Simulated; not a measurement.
# CoH (Fm-3m): phonons and vibrational spectra

Aim: the phonons of CoH (Fm-3m) at a cell relaxed beforehand at this level.

Program: an electronic-structure code. Level of theory: DFT PBEsol, scalar-relativistic, plane waves, norm-conserving pseudopotentials. Results are calculated unless marked as measured.

## Step 1: Set-up

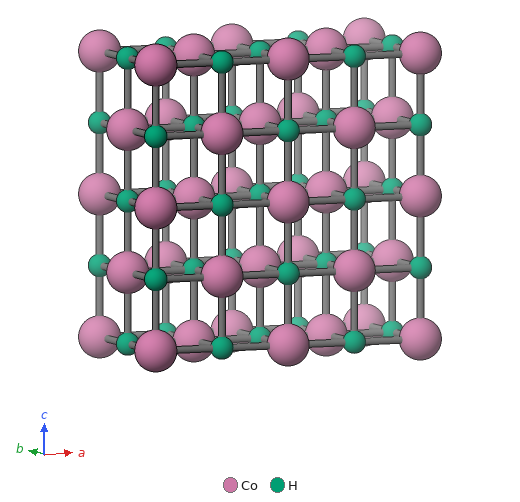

Start, viewed slightly off an axis; cobalt pink, hydrogen teal. 2×1×2 cells are drawn. This picture shows the conventional cell, with its axes. Some periodic images of atoms are drawn too.

## Step 2: Modes at Γ

The cell comes from relaxations at this level that are not shown. The zone centre comes first: it holds the modes that light can see, as far as symmetry allows. No field response is asked, since the mesh shows no gap.

input.yaml reads:

```yaml
crystal:
  lattice:
    - [0.0, 1.8247842591, 1.8247842591]
    - [1.8247842591, 0.0, 1.8247842591]
    - [1.8247842591, 1.8247842591, 0.0]
  atoms:
    - { symbol: Co, position: [0.0, 0.0, 0.0], spin: 1.24 }
    - { symbol: H, position: [0.5, 0.5, 0.5] }
kpoints:
  mp_grid: { grid: [20, 20, 20] }
hamiltonian:
  xc: pbesol
  pseudopotentials: { kind: nc }
scf:
  occupations: { method: gaussian, width: 0.15 }
output:
  eigenvalues: true
  populations: true
magnetization:
  spin_polarized: true
phonons:
  method: dfpt
```

Started as:

```
$ dft run input.yaml --threads 4 --pin off --max-ram 7168MiB --backend cpu --events-out ev --progress --plain --runs-dir out
```

Numbers of over 12 decimals in the logs are rounded to 6 here.

The log of the run:

```text
Engine: dft, aarch64-unknown-linux-gnu
Pseudopotentials: kind: nc
Pseudopotential: Co, nc, valence charge 17, recommended cutoff 1306.14654 eV (normal), Co.nc.paw (PseudoDojo's, or run here from an input of PseudoDojo's: the run reads no file of this project's for it)
Pseudopotential: H, nc, valence charge 1, recommended cutoff 979.609905 eV (normal), H.nc.paw (PseudoDojo's, or run here from an input of PseudoDojo's: the run reads no file of this project's for it)
Functional definition: PBEsol
  exchange = pbesol_x
  correlation = pbesol_c
Crystal: 2 atoms, lattice volume = 12.152 Å³
Basis set: ecut = 1306.14654 eV, 1291 PW (Γ), exchange–correlation on 64×64×64 points (8 copies of the dense FFT grid, shifted against one another)
Bands: 14, of which v1, the nominal top of the filled ones, is band 9 counted from 1 (8 counted from 0)
Symmetry: 48 space group operations
Space group: Fm-3m (ITA 225), of the structure as read, at distance tolerance 2.3e-5 Å
Magnetic group: BNS 225.116 (UNI 1618), of the structure as read, at distance tolerance 2.3e-5 Å
k-points: 256 of 8000
Non-local potential: Co, projectors of the file, l = 0: 2, l = 1: 2, l = 2: 2
Non-local potential: H, projectors of the file, l = 0: 2, l = 1: 1
Initial density: superposition of atomic densities (chi_scale 0.1, normalization cell)
Starting moments: Σ|m| = 1.24 μB on 1 of 2 sites
Initial wavefunctions: pseudopotential atomic-orbital guess
Functional: x = pbesol(κ = 0.804, μ = 0.123457), c = pbesol(β = 0.046)
SCF 1 converged in 9 iterations: F = -4174.447546 eV  dr2 = 5.59e-10
a single point of the input's cell can leave the moments in the input for a lower state (scf.lower_state_search): this run first made a single point of its cell. This run's own SCFs start from the density of the state that the single point found, with the moments in the input. The single point stayed on the moments in the input.
k-points: 641 of 8000 (irreducible under 8 space group operations, time reversal used)
Initial density: read from a saved state, or passed on in memory by an earlier SCF of this step, an earlier step, the calling program or the single point that the run made first
Stability of the state it starts from, as read at its close in the collinear treatment: not read negative (Ritz values of 1 − χ₀K, real part plus size of imaginary part, from 0.49 to 0.87, by its mixing steps under the symmetry group of the SCF that read it); its run was given moments
Starting moments: Σ|m| = 1.24 μB on 1 of 2 sites; this step starts from the density that it was given
iter 1 solved again at ethr=3.72e-9 eV; its pass at ethr=3.10e-3 eV (dr2=6.69e-7 eV) is discarded
SCF iter   1: F=—  HF=-4174.447546 eV  |F-HF|=—  |Δ(HF+E_count)|=         —  Δρ=2.73e-6 (↑2.73e-6 ↓2.45e-6)  dr2=7.21e-10  dr2_m=5.89e-11  M=1.136 μB ∫|m|=1.254 μB  β_m=0.30  ethr=3.72e-9  ⟨swp⟩=4.3  Hψ=163538  notcnv=0
preconditioner: auto → none  [metal: Δε(μ)=0.006 eV  Ē_g=14.106 eV  σ=0.150 eV  W_gap=0.02  n_scr=0 (ndim 8)  ℏωp=33.7 eV  f_vac=0.000  D(μ)=1.23/eV (n_scr^D=14)]
SCF iter   2: F=—  HF=-4174.447546 eV  |F-HF|=—  |Δ(HF+E_count)|=   3.10e-9  Δρ=1.21e-6 (↑8.70e-7 ↓1.21e-6)  dr2=9.41e-11  dr2_m=3.86e-11  M=1.136 μB ∫|m|=1.254 μB  β_m=0.37  ethr=4.00e-12  ⟨swp⟩=2.9  Hψ=33780  notcnv=0
SCF iter   3: F=—  HF=-4174.447546 eV  |F-HF|=—  |Δ(HF+E_count)|=  1.73e-11  Δρ=6.26e-7 (↑6.26e-7 ↓5.84e-7)  dr2=1.98e-11  dr2_m=2.16e-11  M=1.136 μB ∫|m|=1.254 μB  β_m=0.43  ethr=1.00e-12  ⟨swp⟩=1.0  Hψ=17957  notcnv=0
SCF iter   4: F=-4174.447546 eV  HF=-4174.447546 eV  |F-HF|=0.00e0  |Δ(HF+E_count)|=  2.73e-12  Δρ=3.52e-7 (↑2.48e-7 ↓3.52e-7)  dr2=8.06e-13  dr2_m=9.84e-12  M=1.136 μB ∫|m|=1.254 μB  ethr=1.00e-12  ⟨swp⟩=6.5  Hψ=84209  notcnv=0
SCF 2 converged in 4 iterations: F = -4174.447546 eV  dr2 = 8.06e-13
DFPT response loops at Γ: preconditioner auto → Kerker (q_TF=auto, 2.913 Å⁻¹) (partly filled bands, converged f_vac=0.000); β = 1.00, the filter's whole step (`scf.mixing.beta` (0.30) is not read by the response loops under this deck's `scf.mixing.preconditioner`; to damp them name `kerker` or `kerker_dos`, under which they read `scf.mixing.beta`, and type it under 1.00, their step now; both keys bind the ground state too); Broyden in place of MSR1
SCF converged after 4 iterations
Magnetization: 1.1361 μB (9.5681 up, 8.4319 down)
Absolute magnetization: 1.2538 μB (∫|ρ↑−ρ↓|)
Spin contamination: 0.0127 ħ² per cell (⟨S²⟩ above its minimum at these occupations)
Per-site moments (μB) at R_I (Å): [(1.123589, 0.752724), (-0.020195, 0.752724)]
Free energy (F): -4174.447546 eV
Harris-Foulkes:  -4174.447546 eV  (|F-HF|=0.00e0)
Internal energy: -4174.433763 eV  (E = F + TS)
E sigma→0 (E₀):  -4174.440654 eV
Entropy (-TS):   -0.013783 eV (-6.891 meV/atom)
Fermi energy:    18.706872 eV
--- Per-component energies (eV) ---
  E_band       = -236.594607
  E_kinetic    = 1863.346253
  E_local      = -3112.151374  (includes V_loc(G=0)·N_el)
  E_nonlocal   = -519.979335
  E_hartree    = 1058.565574
  E_xc         = -768.083457
  E_vxc        = -584.941252  (∫ρ·V_xc dr)
  E_ewald      = -2696.131424
  E_smearing   = -0.013783  (= −TS)
  E_closure    = 0.000000  (closes the sum)
  Σ components = -4174.447546   (vs F -4174.447546, Δ=0.00e0)
--- Band table (eV; the first three rows and the last of 1282) ---
  k-point 0 ↑: bands = [... 5 lower, 15.9728, 15.9728, 15.9728, 17.0979, 17.0979, 34.0208, 39.3605, 40.0717, ... 1 higher]
  k-point 1 ↑: bands = [... 5 lower, 15.9423, 15.9951, 15.9951, 17.0837, 17.0837, 33.5164, 39.0226, 40.0224, ... 1 higher]
  k-point 2 ↑: bands = [... 5 lower, 15.8528, 16.0542, 16.0542, 17.0497, 17.0497, 32.2807, 38.0122, 39.8982, ... 1 higher]
  k-point 640 ↓: bands = [... 5 lower, 16.0392, 16.0392, 17.8664, 19.4726, 22.9246, 24.7210, 24.7210, 27.4511, ... 1 higher]
--- Phonons (Γ-DFPT): 2 representative perturbations + reference, on 641 of 8000 k-points (Σ response iterations 6) ---
  k mesh reduced under 8 symmetry operations, with k and −k counted as one. Each operation leaves every solved perturbation unchanged. A smaller set is not used because it would not reduce the number of displacements times k-points to solve
  ASR residual: 9.585e-6 → 0.000e0 eV/Å²; symmetrization residual: 1.755e-7 eV/Å²
  ASR residual per site (eV/Å²): 9.58e-6 6.39e-6
  Γ frequencies (cm⁻¹): 0.00 0.00 0.00 748.47 748.47 748.47
  non-analytic LO–TO correction: not included (Born effective charges unavailable; polar crystals: no LO–TO splitting at Γ)
--- Löwdin populations: 2 sites ---
  site symbol       q [e]    m [muB]
     0     Co     16.5943     1.1823
     1      H      1.2092    -0.0069
  spilling = 0.010915 (of n_electrons = 18.000000)
```

Elapsed: 48 s, on 4 threads of Arm Neoverse V2, shared host; peak memory 1.9 GiB.

In the SCF lines HF is the Harris–Foulkes energy and dr2 the Hartree energy of the density residual, in eV; the loop may stop once dr2 is under the threshold and the program's other checks hold. Hψ counts applications of the Hamiltonian.

Numbers from this step:

| Item | Value |
| --- | --- |
| magnetization | 1.136 μB |
| absolute magnetization | 1.254 μB |
| site moments | 1.124, -0.02020 μB |
| volume per atom | 6.076 Å³ |
| gap on the k-mesh | 0 eV |
| sum-rule residual before enforcement | 9.58e-6 eV/Å² |
| point group | m-3m |
| highest optical mode at the zone centre (no LO-TO term) | 748.5 cm⁻¹ |
| lowest optical zone-centre mode | 748.5 cm⁻¹ |

Patterns of degenerate modes are one choice out of their space. Modes at Γ, with each element's share of the kinetic energy:

```
mode  frequency (cm⁻¹)  symmetry  Co %  H %
   1               0.0  acoustic    98    2
   2               0.0  acoustic    98    2
   3               0.0  acoustic    98    2
   4             748.5       T1u     2   98
   5             748.5       T1u     2   98
   6             748.5       T1u     2   98
```

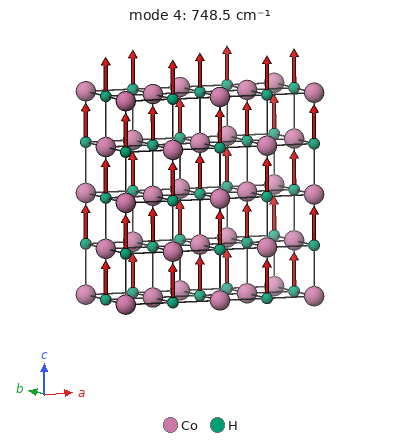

Displacement patterns of mode 4 at Γ; arrows are exaggerated. 2×1×2 conventional cells are drawn. Some periodic images of atoms are drawn too.

Before it was imposed, the acoustic sum rule was missed by 9.6e-6 eV/Å². Small misses are needed for a sound result but don't prove that mesh and cutoff are converged. The lowest optical mode is real, 748 cm⁻¹.

## Step 3: Response at finite wavevector

Stability and thermal properties need the whole zone. Linear response on a 4×4×4 q mesh gives force constants as far as a supercell of that size would.

input.yaml: that of step 2 with these lines changed.

```diff
@@ -22 +22,8 @@
   method: dfpt
+  qmesh: [4, 4, 4]
+  temperatures: { t_max: 1000, t_step: 50 }
+  qpath:
+    path:
+      - [[0.0, 0.0, 0.0], [0.5, 0.0, 0.5], [0.625, 0.25, 0.625]]
+      - [[0.375, 0.375, 0.75], [0.0, 0.0, 0.0], [0.5, 0.5, 0.5], [0.5, 0.25, 0.75], [0.5, 0.0, 0.5]]
+    npoints: 10
```

The log of the run:

```text
[... 7 set-up lines as in the run before ...]
Error: memory limit exceeded: the `cold-start seed` phase of `dfpt pair set` needs 10.51 GiB against the run's memory maximum of 7.00 GiB; largest carriers: wavefunctions 8.70 GiB, plane-wave basis 1.30 GiB, unmodelled-tail allowance 0.36 GiB, source scf state 0.14 GiB, source scf tables 0.01 GiB; this run sums exchange and correlation above basis.xc_grid: 1 (its plan line states the level, which a resume's fixed dec [...]
with nothing else changed it takes a maximum of at least 10.52 GiB, with nothing to spare, and 11.57 GiB leaves up to a tenth: --max-ram 11.57GiB where that set the maximum, else more of the term that did, and with no share typed, where 11.57 GiB is over 0.88 of the host's memory or its container's limit, a share of 0.88 or more that holds the maximum too (--max-ram-frac F), where one does; The budget is ten eleventh [...]
```

Wall time 29 s (4 threads); peak memory 1.6 GiB.

The program refused the input before any cycle.

The program's message: “memory limit exceeded: the `cold-start seed` phase of `dfpt pair set` needs 10.51 GiB against the run's memory maximum of 7.00 GiB; largest carriers: wavefunctions 8.70 GiB, plane-wave basis 1.30 GiB, …”

## Step 4: Isotope substitution

An isotope changes the mass and not the force constants, so no new electronic calculation is needed; the shifts show which modes move this element.

The same force constants with the mass of H changed from 1.008 to 2.014 u (phonopy, no LO-TO term). Both lists are sorted by frequency; levels can cross, so a row need not hold one and the same mode. Modes under 3 cm⁻¹ are left out. Isotope shifts, by row:

```
    q  rank  natural mass (cm⁻¹)  changed mass (cm⁻¹)
0 0 0     4                748.5                533.9
0 0 0     5                748.5                533.9
0 0 0     6                748.5                533.9
```

A mode of this element alone would shift by -29.26 %. The highest zone-centre frequency without the field goes from 748.5 to 533.9 cm⁻¹ (-28.7 %). The product of the frequency ratios over all optical modes at Γ is 0.363; the product rule, (m/m′)^(3k/2) (M′/M)^(3/2) with k = 1 such atoms and M the mass of the cell, gives 0.363.

## Step 5: Outcome

* space group (within 0.01 Å): Fm-3m
* volume per atom: 6.08 Å³
* electronic character: no gap on this mesh
* highest optical mode at the zone centre (no LO-TO term): 748 cm⁻¹
* lowest optical zone-centre mode: 748 cm⁻¹
* imaginary modes at Γ (the only wavevector solved): none
* net magnetic moment of the cell as run: 1.14 μB

In words: The structure is stable against zone-centre distortions, since no mode there is imaginary; runs at other wavevectors are not part of this account. The optical modes at Γ form one degenerate level at 748 cm⁻¹. The dispersion is not part of this account. The highest mode in this list at Γ, 748.5 cm⁻¹, is mostly motion of H (98 % of the kinetic energy). The ferromagnetic order comes from parallel starting moments and need not be the ground state. With no gap, or one that is small against the smearing, the frequencies hang on the k mesh and the smearing, most of all near Kohn anomalies. These are harmonic frequencies at zero temperature: anharmonic shifts, linewidths and thermal expansion are left out.

[Logs are printed without paths, hosts, clocks, repeated set-up lines and the standing remarks that a program may print on its own settings, such as how far it seeks lower states.]

[Hosts, paths, dates, database ids (printed as entryN), source tags and the programs' standing remarks are cut or masked in the printed files.]
